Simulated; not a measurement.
# Formation energy of C_N in AlN

C on an N site (C_N) in AlN (P6₃mc), in a supercell of 128 atoms, by PBEsol. Formation energies are given with chemical potentials of the pure elements. For N that is the N-rich limit. Other conditions shift all charge states alike, by an amount that depends on the compounds of C too. The solid line is the lowest formation energy, dotted lines continue each charge state, and the slope is the charge.

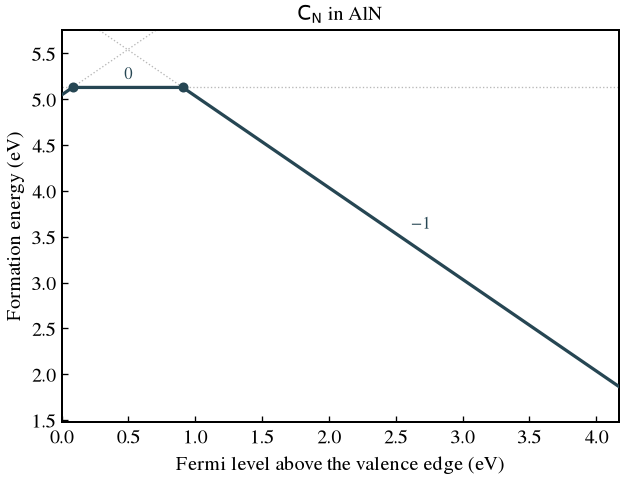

## Questions

1. Which charge state is the lowest with the Fermi level 2.5 eV above the valence edge, and what does the defect cost there?
2. Where is the level ε(0/−1)?
3. Does it act as a donor or an acceptor when the Fermi level is in the middle of the gap?

## Answers

1. −1, at 3.53 eV.
2. 0.91 eV above the valence edge, which is 3.26 eV below the conduction edge.
3. As an acceptor: it is negatively charged.

Levels within about 0.2 eV of a band edge can't be told from shallow ones in a cell of 128 atoms. Charge states from +1 to −1 were run. The corrections for finite cell size reach 0.22 eV. PBEsol gives a gap of 4.17 eV, probably less than the measured one, and it can misplace deep levels by an eV or more. The chemical potential of C is that of the pure element; where a compound with the host's elements holds it more firmly, the true limit is lower, which raises all these energies alike and leaves the levels alone.

Unless a measurement is named, the values are calculated.

Measured cost of this study's runs, whether or not they are used above, on shared hosts:

| run | level | formula | atoms | charge | k-mesh | cutoff | hardware | runs | wall time |
| --- | --- | --- | --- | --- | --- | --- | --- | --- | --- |
| DFPT phonons | PBEsol | AlN | 4 | 0 | 9×9×5 | 420 eV | 32 threads of Arm Neoverse V2 | 1 | 6.8 s |
| relaxation of atoms | PBEsol | AlN | 128 | 0 | 1×1×1 | 420 eV | 1 × NVIDIA GB200 (shared by up to 2 runs) with 32 threads of Arm Neoverse V2 | 2 | 2.6 to 5.1 s each |
| SCF | PBEsol | AlN | 4 | 0 | 10×10×6 | 420 eV | 32 threads of Arm Neoverse V2 | 1 | 0.32 s |
| SCF | PBEsol | AlN | 128 | 0 | 1×1×1 | 420 eV | 1 × NVIDIA GB200 (shared by up to 2 runs) with 32 threads of Arm Neoverse V2 | 1 | 2.1 s |
| relaxation of atoms | PBEsol | Al64CN63 | 128 | -1 to +1 | 1×1×1 | 420 eV | 1 × NVIDIA GB200 (shared by up to 2 runs) with 32 threads of Arm Neoverse V2 | 2 | 6.5 to 9.2 s each |
| relaxation of atoms | PBEsol, spin-polarised | Al64CN63 | 128 | 0 to +1 | 1×1×1 | 420 eV | 1 × NVIDIA GB200 (shared by up to 2 runs) with 32 threads of Arm Neoverse V2 | 2 | 10 to 12 s each |
| relaxation of atoms | PBEsol | AlN | 16 | 0 | 2×2×2 | 420 eV | 32 threads of Arm Neoverse V2 | 1 | 0.84 s |
| SCF, from a saved state | PBEsol | Al64CN63 | 128 | -1 to +1 | 2×2×2 | 420 eV | 1 × NVIDIA GB200 (shared by up to 2 runs) with 32 threads of Arm Neoverse V2 | 2 | 3.7 to 4.5 s each |
| SCF and fields at the nuclei, from a saved state | PBEsol, spin-polarised | Al64CN63 | 128 | 0 to +1 | 2×2×2 | 420 eV | 1 × NVIDIA GB200 (shared by up to 2 runs) with 32 threads of Arm Neoverse V2 | 2 | 9.3 to 10 s each |
| SCF and bands | PBEsol | AlN | 16 | 0 | 4×4×4 | 420 eV | 32 threads of Arm Neoverse V2 | 1 | 3.6 s |
| place-levels (post-processing) | PBEsol | Al64CN63 | 128 | 0 | – | – | 32 threads of Arm Neoverse V2 | 1 | 0.32 s |

Each time is that of one step. Some steps read the files of earlier runs, which need not all be listed here.
